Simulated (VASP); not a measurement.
# GW-BSE spectrum of Ge3N4, part 3 of 3

What does the electron-hole attraction do to the spectrum of Ge3N4? The cell has space group Fd-3m. The start is a cell from a database of measured crystal structures.

VASP 6.6.1, plane waves and PAW; the level of theory is named at each step.

So far, quasiparticle gap on the mesh (eV): step 4 (G0W0) 2.89.

### 5. BSE, Tamm-Dancoff

This step: BSE on G0W0 on LDA; plane waves and PAW (Ge_d_GW, N_GW) (VASP 6.6.1).

The Bethe-Salpeter equation adds the screened attraction of electron and hole to the quasiparticle pairs; ANTIRES = 0 leaves out the coupling to antiresonant pairs.

Input file INCAR:

```
SYSTEM = Ge3N4
PREC = Accurate
ENCUT = 450
ISMEAR = 0
SIGMA = 0.01
LREAL = .FALSE.
GGA = CA
NBANDS = 328
ALGO = BSE
NBANDSO = 5
NBANDSV = 4
OMEGAMAX = 25
NEDOS = 1000
CSHIFT = 0.1
PRECFOCK = Fast
LWAVE = .FALSE.
LCHARG = .FALSE.
ENCUTGW = 100
ANTIRES = 0
```

Input file POSCAR:

```
Ge3N4
1.0
    0.0000000000      4.1545500000      4.1545500000
    4.1545500000      0.0000000000      4.1545500000
    4.1545500000      4.1545500000      0.0000000000
Ge N
6 8
Direct
    0.6250000000      0.6250000000      0.6250000000
    0.1250000000      0.6250000000      0.6250000000
    0.6250000000      0.6250000000      0.1250000000
    0.6250000000      0.1250000000      0.6250000000
    0.0000000000      0.0000000000      0.0000000000
    0.2500000000      0.2500000000      0.2500000000
    0.3832000000      0.3832000000      0.3832000000
    0.3996000000      0.8668000000      0.8668000000
    0.3832000000      0.3832000000      0.8504000000
    0.8668000000      0.3996000000      0.8668000000
    0.8504000000      0.3832000000      0.3832000000
    0.8668000000      0.8668000000      0.8668000000
    0.3832000000      0.8504000000      0.3832000000
    0.8668000000      0.8668000000      0.3996000000
```

Input file KPOINTS:

```
Automatic mesh
0
Gamma
4 4 4
0 0 0
```

Potentials, in the order of the species: Ge_d_GW and N_GW (LDA family, release 64).

Run with:

```bash
$ mpirun -np 8 vasp_std
```

Log:

```text
[banner, memory and clock lines left out]
running    8 mpi-ranks, on    1 nodes
 distrk:  each k-point on    8 cores,    1 groups
 distr:  one band on    1 cores,    8 groups

 POSCAR found type information on POSCAR GeN
 POSCAR found :  2 types and      14 ions
|                                                                             |
|           W    W    AA    RRRRR   N    N  II  N    N   GGGG   !!!           |
|           W    W   A  A   R    R  NN   N  II  NN   N  G    G  !!!           |
|           W    W  A    A  R    R  N N  N  II  N N  N  G       !!!           |
|           W WW W  AAAAAA  RRRRR   N  N N  II  N  N N  G  GGG   !            |
|           WW  WW  A    A  R   R   N   NN  II  N   NN  G    G                |
|           W    W  A    A  R    R  N    N  II  N    N   GGGG   !!!           |
|                                                                             |
|     For optimal performance we recommend to set                             |
|       NCORE = 2 up to number-of-cores-per-socket                            |
|     NCORE specifies how many cores store one orbital (NPAR=cpu/NCORE).      |
|     This setting can greatly improve the performance of VASP for DFT.       |
|     The default, NCORE=1 might be grossly inefficient on modern             |
|     multi-core architectures or massively parallel machines. Do your        |
|     Unfortunately you need to use the default for GW and RPA                |
|     calculations (for HF NCORE is supported but not extensively tested      |
|     yet).                                                                   |
|                                                                             |

|                                                                             |
|           W    W    AA    RRRRR   N    N  II  N    N   GGGG   !!!           |
|           W    W   A  A   R    R  NN   N  II  NN   N  G    G  !!!           |
|           W    W  A    A  R    R  N N  N  II  N N  N  G       !!!           |
|           W WW W  AAAAAA  RRRRR   N  N N  II  N  N N  G  GGG   !            |
|           WW  WW  A    A  R   R   N   NN  II  N   NN  G    G                |
|           W    W  A    A  R    R  N    N  II  N    N   GGGG   !!!           |
|                                                                             |
|     The default for ENCUTGWSOFT is different in this version of VASP.       |
|     please manually set ENCUTGWSOFT =100 in the INCAR file.                 |
|                                                                             |

 LDA part: xc-table for (Slater(with rela. corr.)+CA(PZ))
 , standard interpolation
 found WAVECAR, reading the header
 POSCAR, INCAR and KPOINTS ok, starting setup
 FFT: planning ... GRIDC
 FFT: planning ... GRID_SOFT
 FFT: planning ... GRID
 reading WAVECAR
 the WAVECAR file was read successfully
 initial charge from wavefunction
 available memory per node:     66.75 GB, setting MAXMEM to     68347

 The Fermi energy was updated, please check that it is located mid-gap
 values below the HOMO (VB) or above the LUMO (CB) will cause erroneous energies
 E-fermi :   6.3739

 the WAVEDER file was read successfully
 responsefunction array rank=     336

 min. memory requirement per mpi rank    267.5 MB, per node   2140.2 MB

 Doing            0  frequencies on each core in blocks of            0
 Found all WFULLXXXX.tmp files
 reading now WFULL0001.tmp
 reading now WFULL0002.tmp
 reading now WFULL0003.tmp
 reading now WFULL0004.tmp
 reading now WFULL0005.tmp
 reading now WFULL0006.tmp
 reading now WFULL0007.tmp
 reading now WFULL0008.tmp
 parallelization over k-points
 Using distributed matrix
 Using distributed eigensolver
 allocating two-electron 4 orbital integral table    5    4    5    4
 BSE setting up matrix
 available memory per node:     66.48 GB, setting MAXMEM to     68075
 Calculate matrix elements of the BSE Hamiltonian:
 Workload is divided into blocks of two-electron 4 orbital integrals computed in
  parallel.
 Each block/integral has dimensions  of (   5,   4,   5,   4) orbitals
 Total number of blocks/integrals:                 2080
 Number of spins:                                     1
 Number of kpoints:                                  64
 Spin channel:                                        1
  Number of blocks of unoccupied bands:               1
  Number of blocks of occupied bands:                 1
 Number of rows/columns of blocks:                   64

                                                        Time (sec)
               Integrals                 Ranks       Real         CPU
  [         1 -        512/      2080]     8         2.03        0.00
  [       513 -       1024/      2080]     8         4.06        0.00
  [      1025 -       1536/      2080]     8         6.08        0.00
  [      1537 -       2048/      2080]     8         8.11        0.00
  [      2049 -       2080/      2080]     8         8.34        0.00

 BSE redistributing all elements
 BSE diagonalizing matrix PDSYEVX_ZHEEVX_DESC
 BSE calculating oscillator strength
```

Wall time 12 s (8 MPI ranks of Intel Xeon Platinum 8259CL at 2.50GHz (Skylake/Cascade Lake), shared host); peak memory 3.5 GiB; 80 s of CPU time.

From OUTCAR (step 5):

```text
   NELECT =     124.0000    total number of electrons

 E-fermi :   6.3739

[... 9 parts as in an earlier step ...]

[... 1 further part left out ...]
```

This step gave:

```yaml
lowest_excitation: 2.658 eV
```

The imaginary dielectric function, xx has structure finer than the step of the table below, so its rows give means over 2 eV, whole bins alone (the curve runs from 0 to 25 eV). Peaks (eV: height): 3.9: 2.70, 4.4: 1.95, 4.9: 4.19, 5.6: 2.66, 6.7: 3.04.

From 5 filled and 4 empty bands alone, without any pair above OMEGAMAX = 25 eV, so strength is missing wherever others contribute; lines are broadened by CSHIFT, which also makes the tail under the first line. The imaginary dielectric function, xx by photon energy; means over each step:

| photon energy (eV) | imaginary dielectric function, xx |
| --- | --- |
| 2 | 0.0259 |
| 4 | 1.26 |
| 6 | 1.52 |
| 8 | 0.364 |
| 10 | 0.0144 |
| 12 | 0.00500 |
| 14 | 0.00255 |
| 16 | 0.00152 |
| 18 | 9.9e-4 |
| 20 | 6.9e-4 |
| 22 | 5.0e-4 |
| 24 | 3.8e-4 |

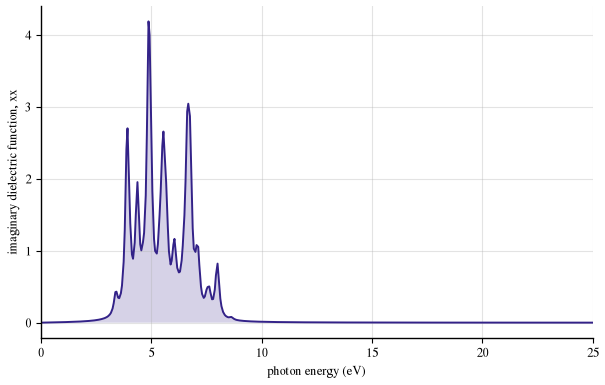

Imaginary dielectric function, xx against photon energy.

Some of the lowest 40 states alone, with states under 2.5 meV apart joined, scaled to the strongest line shown. Exciton lines, with heights relative to the strongest:

| position (eV) | lines merged | oscillator strength |
| --- | --- | --- |
| 2.660 | 6 | 0.0 |
| 2.671 | 3 | 0.0 |
| 2.803 | 3 | 0.0 |
| 2.986 | 3 | 0.0 |
| 2.994 | 3 | 0.0 |
| 3.129 | 2 | 0.0 |
| 3.397 | 11 | 100 |
| 3.401 | 5 | 0.0 |

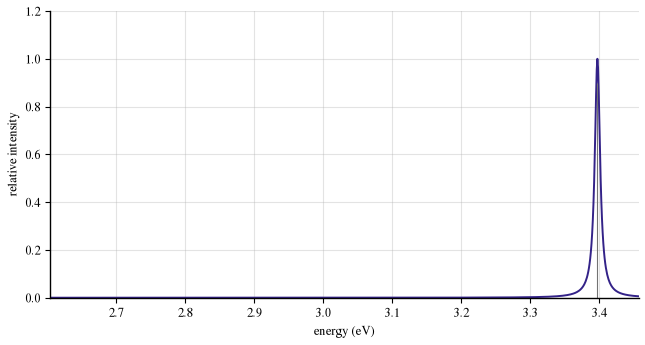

The exciton spectrum, broadened with Lorentzians of width 0.0093 eV; bars mark the lines.

The lowest excitation lies at 2.658 eV, -280 meV against the direct gap of these orbitals, a distance that this coarse mesh makes far too large. It is dark; the first state with over 2 % of the strongest strength among the lowest 40 lies at 3.397 eV. Peak heights aren't converged with the mesh, least of all at the onset.

### 6. Without the electron-hole attraction

This step: BSE on G0W0 on LDA, without the electron-hole attraction; plane waves and PAW (Ge_d_GW, N_GW) (VASP 6.6.1).

LADDER = .FALSE. removes the attraction and keeps the local fields, which shows what the attraction does.

Edit INCAR of step 5 so:

```diff
@@ -19 +19,2 @@
 ANTIRES = 0
+LADDER = .FALSE.
```

POSCAR is that of step 5.

KPOINTS is that of step 5.

Run with:

```bash
$ mpirun -np 8 vasp_std
```

Log:

```text
[banner, memory and clock lines left out]
 LDA part: xc-table for (Slater(with rela. corr.)+CA(PZ))
 , standard interpolation
 found WAVECAR, reading the header
 POSCAR, INCAR and KPOINTS ok, starting setup
 FFT: planning ... GRIDC
 FFT: planning ... GRID_SOFT
 FFT: planning ... GRID
 reading WAVECAR
 the WAVECAR file was read successfully
 initial charge from wavefunction
 available memory per node:     65.58 GB, setting MAXMEM to     67154

 Doing            0  frequencies on each core in blocks of            0
 parallelization over k-points
 Using distributed matrix
 Using distributed eigensolver
 allocating two-electron 4 orbital integral table    5    4    5    4
 BSE setting up matrix
 available memory per node:     65.06 GB, setting MAXMEM to     66621
 Calculate matrix elements of the BSE Hamiltonian:
 Workload is divided into blocks of two-electron 4 orbital integrals computed in
  parallel.
 Each block/integral has dimensions  of (   5,   4,   5,   4) orbitals
 Total number of blocks/integrals:                 2080
 Number of spins:                                     1
 Number of kpoints:                                  64
 Spin channel:                                        1
  Number of blocks of unoccupied bands:               1
  Number of blocks of occupied bands:                 1
 Number of rows/columns of blocks:                   64

                                                        Time (sec)
               Integrals                 Ranks       Real         CPU
  [         1 -        512/      2080]     8         1.65        0.00
  [       513 -       1024/      2080]     8         3.41        0.00
  [      1025 -       1536/      2080]     8         5.03        0.00
  [      1537 -       2048/      2080]     8         6.64        0.00
  [      2049 -       2080/      2080]     8         6.83        0.00

[... 7 parts as in an earlier step ...]
```

The job ended after 11 s (8 MPI ranks; peak memory 2.7 GiB).

From OUTCAR (step 6):

```text
   NELECT =     124.0000    total number of electrons

 E-fermi :   6.3739

[... 9 parts as in an earlier step ...]

[... 1 further part left out ...]
```

Numbers from this step:

* lowest excitation: 2.938 eV

The imaginary dielectric function, xx has structure finer than the step of the table below, so its rows give means over 2 eV, whole bins alone (the curve runs from 0 to 25 eV). Peaks (eV: height): 4.2: 2.01, 4.7: 1.59, 5.2: 3.64, 5.8: 2.61, 7.0: 3.74, 8.3: 0.902.

From 5 filled and 4 empty bands alone, without any pair above OMEGAMAX = 25 eV, so strength is missing wherever others contribute; lines are broadened by CSHIFT, which also makes the tail under the first line. The imaginary dielectric function, xx by photon energy; means over each step:

| photon energy (eV) | imaginary dielectric function, xx |
| --- | --- |
| 2 | 0.0165 |
| 4 | 0.675 |
| 6 | 1.76 |
| 8 | 0.711 |
| 10 | 0.0209 |
| 12 | 0.00598 |
| 14 | 0.00294 |
| 16 | 0.00172 |
| 18 | 0.00111 |
| 20 | 7.7e-4 |
| 22 | 5.5e-4 |
| 24 | 4.2e-4 |

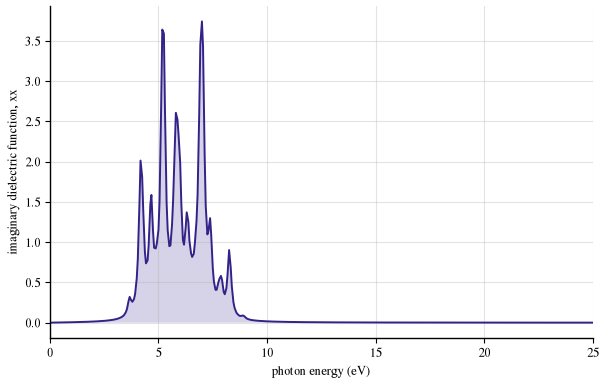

Imaginary dielectric function, xx against photon energy.

The lowest excitation lies at 2.938 eV, +280 meV against the Tamm-Dancoff singlet. It is dark; the first state with over 2 % of the strongest strength among the lowest 40 lies at 3.675 eV. Peak heights aren't converged with the mesh, least of all at the onset.

### 7. Independent quasiparticles

This step: BSE on G0W0 on LDA, independent quasiparticles; plane waves and PAW (Ge_d_GW, N_GW) (VASP 6.6.1).

With LADDER and LHARTREE off the pairs don't interact at all, so the lowest line must equal the direct gap.

Edit INCAR of step 6 so:

```diff
@@ -20 +20,2 @@
 LADDER = .FALSE.
+LHARTREE = .FALSE.
```

POSCAR is that of step 6.

KPOINTS is that of step 6.

Run with:

```bash
$ mpirun -np 8 vasp_std
```

Log:

```text
[banner, memory and clock lines left out]
 LDA part: xc-table for (Slater(with rela. corr.)+CA(PZ))
 , standard interpolation
 found WAVECAR, reading the header
 POSCAR, INCAR and KPOINTS ok, starting setup
 FFT: planning ... GRIDC
 FFT: planning ... GRID_SOFT
 FFT: planning ... GRID
 reading WAVECAR
 the WAVECAR file was read successfully
 initial charge from wavefunction
 available memory per node:     63.92 GB, setting MAXMEM to     65457

 Doing            0  frequencies on each core in blocks of            0
 parallelization over k-points
 Using distributed matrix
 Using distributed eigensolver
 allocating two-electron 4 orbital integral table    5    4    5    4
 BSE setting up matrix
 available memory per node:     63.61 GB, setting MAXMEM to     65136
 Calculate matrix elements of the BSE Hamiltonian:
 Workload is divided into blocks of two-electron 4 orbital integrals computed in
  parallel.
 Each block/integral has dimensions  of (   5,   4,   5,   4) orbitals
 Total number of blocks/integrals:                 2080
 Number of spins:                                     1
 Number of kpoints:                                  64
 Spin channel:                                        1
  Number of blocks of unoccupied bands:               1
  Number of blocks of occupied bands:                 1
 Number of rows/columns of blocks:                   64

                                                        Time (sec)
               Integrals                 Ranks       Real         CPU
  [         1 -        512/      2080]     8         0.26        0.00
  [       513 -       1024/      2080]     8         0.48        0.00
  [      1025 -       1536/      2080]     8         0.71        0.00
  [      1537 -       2048/      2080]     8         0.96        0.00
  [      2049 -       2080/      2080]     8         0.97        0.00

[... 7 parts as in an earlier step ...]
```

Wall time 4.8 s (8 MPI ranks); peak memory 2.7 GiB.

Parts of OUTCAR (step 7):

```text
   NELECT =     124.0000    total number of electrons

 E-fermi :   6.3739

[... 9 parts as in an earlier step ...]

[... 1 further part left out ...]
```

The imaginary dielectric function, xx has structure finer than the step of the table below, so its rows give means over 1 eV, whole bins alone (the curve runs from 0 to 25 eV). Peaks (eV: height): 4.2: 2.19, 4.7: 1.67, 5.2: 3.86, 5.8: 2.66, 7.0: 3.54, 8.3: 0.927.

From 5 filled and 4 empty bands alone, without any pair above OMEGAMAX = 25 eV, so strength is missing wherever others contribute; lines are broadened by CSHIFT, which also makes the tail under the first line. Imaginary dielectric function, xx against photon energy; means over each step:

| photon energy (eV) | imaginary dielectric function, xx |
| --- | --- |
| 1 | 0.00555 |
| 2 | 0.0149 |
| 3 | 0.0518 |
| 4 | 0.805 |
| 5 | 1.72 |
| 6 | 1.51 |
| 7 | 1.66 |
| 8 | 0.501 |
| 9 | 0.0685 |
| 10 | 0.0169 |
| 11 | 0.00902 |
| 12 | 0.00570 |
| 13 | 0.00393 |
| 14 | 0.00286 |
| 15 | 0.00216 |
| 16 | 0.00168 |
| 17 | 0.00134 |
| 18 | 0.00109 |
| 19 | 9.0e-4 |
| 20 | 7.5e-4 |
| 21 | 6.4e-4 |
| 22 | 5.4e-4 |
| 23 | 4.8e-4 |
| 24 | 4.0e-4 |

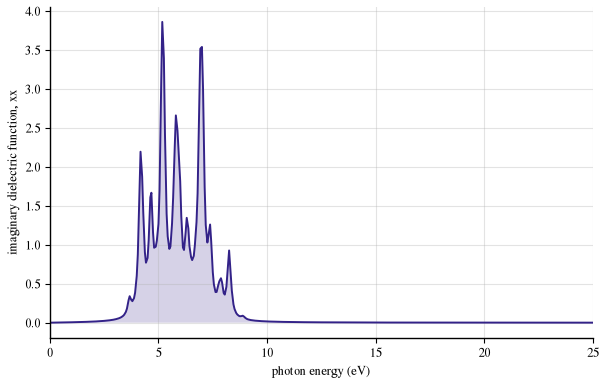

Imaginary dielectric function, xx against photon energy.

The lowest excitation lies at 2.938 eV, +280 meV against the Tamm-Dancoff singlet. It is dark; the first state with over 2 % of the strongest strength among the lowest 40 lies at 3.673 eV. Peak heights aren't converged with the mesh, least of all at the onset.

### 8. Summary

This step: BSE on G0W0 on LDA; plane waves and PAW (VASP 6.6.1).

This step runs nothing: it gathers the runs above.

Cost is wall time times ranks on a shared host, for this step alone, without the steps before it. Excitations by level:

| level | first excitation (eV) | cost (core minutes) |
| --- | --- | --- |
| BSE, Tamm-Dancoff | 2.658 | 1.57 |
| without the electron-hole attraction | 2.938 | 1.44 |
| independent quasiparticles | 2.938 | 0.64 |

### 9. Summary of results

| Item | Value |
| --- | --- |
| BSE, Tamm-Dancoff | lowest vertical excitation 2.658 eV; direct gap 2.938 eV |
| without the electron-hole attraction | lowest vertical excitation 2.938 eV; direct gap 2.938 eV |
| independent quasiparticles | lowest vertical excitation 2.938 eV; direct gap 2.938 eV |

**Reading.** The Bethe-Salpeter equation puts the lowest vertical singlet excitation at 2.658 eV, 0.28 eV below the direct gap of 2.938 eV; the states within 10 meV of it carry 0 % of the strength of the strongest such group among the lowest 40 states. The attraction moves the centre of weight of eps2 xx over the computed range by -0.44 eV against the run without the attraction, a shift that holds the same mesh error. The binding energy was not obtained: in a well-screened crystal the exciton spreads over many cells, and on this mesh its distance from the gap is set by the mesh and is far too large. On such a mesh the heights of single peaks aren't converged either. Bands, response cutoff and mesh of the GW step weren't tested in this session. Only vertical pairs enter; the least gap on the mesh is indirect, 2.895 eV, and its phonon-assisted absorption is absent. Only the bands set by NBANDSO and NBANDSV form pairs, and any pair above OMEGAMAX = 25 eV is dropped, so the spectrum is that of this window; the window can cut degenerate bands. Spin-orbit coupling is left out; with Ge in the cell it can split or shift band edges, by an amount that depends on which atoms form them and isn't tested here. The given cell is kept, although it stands at -13.5 GPa at LDA and ENCUT = 450 eV, which holds the mismatch of the given cell with this functional and any basis-set error. Not tabulated here, as repeats of values shown or as unfit to read for their mesh, reference level or band range: eps2 curves (empty bands); eps1 curves and static values (BSE, empty bands, independent quasiparticles, without the electron-hole attraction); gaps (empty bands); exciton binding energies (BSE); line lists of runs without attraction (independent quasiparticles, without the electron-hole attraction).

[Lines on the potential files, build, host, timing and source positions are cut from VASP's logs without a mark.]

[Logs are printed without paths, hosts, clocks, repeated set-up lines and the standing remarks that a program may print on its own settings, such as how far it seeks lower states.]

[Hosts, paths, dates, database ids (printed as entryN), source tags and the programs' standing remarks are cut or masked in the printed files.]

[Pressures printed for these runs are not shown converged in the cutoff: they can be off by several GPa and have the wrong sign.]

[In band tables of VASP the shares of atoms and orbitals are scaled to a sum of 1 inside the atoms' spheres.]
